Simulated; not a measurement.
System: TaCo2, space group Fd-3m.

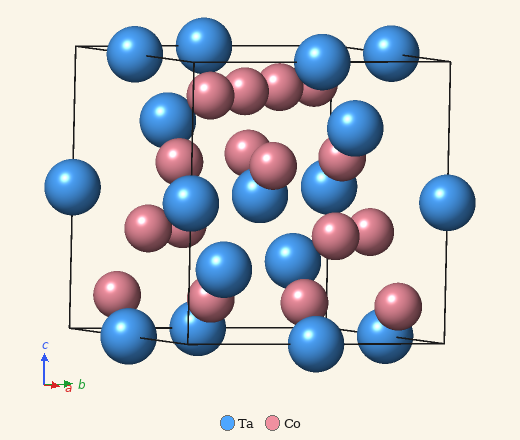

The structure (tantalum blue, cobalt pink). Some periodic images of atoms are drawn too.

```xyz
6
Lattice="0.0000 3.3550 3.3550 3.3550 0.0000 3.3550 3.3550 3.3550 0.0000" Properties=species:S:1:pos:R:3 pbc="T T T"
Ta    0.0000    0.0000    0.0000
Ta    1.6775    1.6775    1.6775
Co    4.1937    4.1937    4.1937
Co    4.1937    2.5162    2.5162
Co    2.5162    2.5162    4.1937
Co    2.5162    4.1937    2.5162
```

Computed with an electronic-structure code: PBEsol; plane-wave spin-polarised DFT, collinear, default PAW files, self-consistent single point. Run with cutoff 420 eV, 10×10×10 k-mesh, Fermi-Dirac occupations, smearing width 0.05 eV, initial order ferro ++++, supercell matrix ([1, 0, 0], [0, 1, 0], [0, 0, 1]), start orbitals atoms, PAW set soft 2, starting moments 0 0 2 2 2 2 μB. The run is spin-polarised. Functional: PBEsol. The cell is a database entry; whether it is the phase that this substance takes at low temperature was not checked, so the results belong to this structure alone.

**Question.** Predict the site moment.

The site moments add up to 1.26 μB, near the cell's 1.23 μB; the space between the atoms is polarised against them. Symmetry leaves 2 kinds of site among the 6 atoms, and equivalent atoms carry values of equal size. Of the site moment by atom, the largest in size is 0.334 μB, on Co3.

Site moment by atom:

```
atom  site moment (μB)
 Ta1            -0.035
 Ta2            -0.035
 Co3             0.334
 Co4             0.334
 Co5             0.334
 Co6             0.334
```

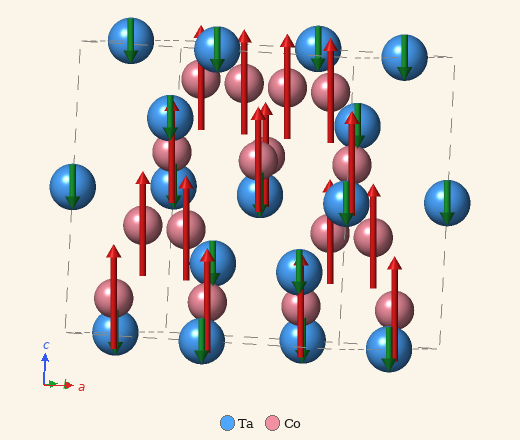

Site moment as arrows, the longest 0.334 μB. Up and down stand for the sign. Arrows give size and sign along the axis of quantisation, drawn up and down the page. Each arrow also spans its atom, so small moments look longer than they are. The two directions have two colours.

Measured cost: 14 s on 4 threads of Arm Neoverse V1, shared host (SCF, PBEsol, spin-polarised, TaCo2, 6 atoms, k-mesh 10×10×10, cutoff 420 eV).

[Logs and program files are shortened in this print: banners, set-up blocks, solver, clock and traceback lines can be left out without a mark of their own.]

[Logs are printed without paths, hosts, clocks, repeated set-up lines and the standing remarks that a program may print on its own settings, such as how far it seeks lower states.]

[Hosts, paths, dates, database ids (printed as entryN), source tags and the programs' standing remarks are cut or masked in the printed files.]

[Where a cell is said to come from a database of computed structures, the database is the Materials Project.]
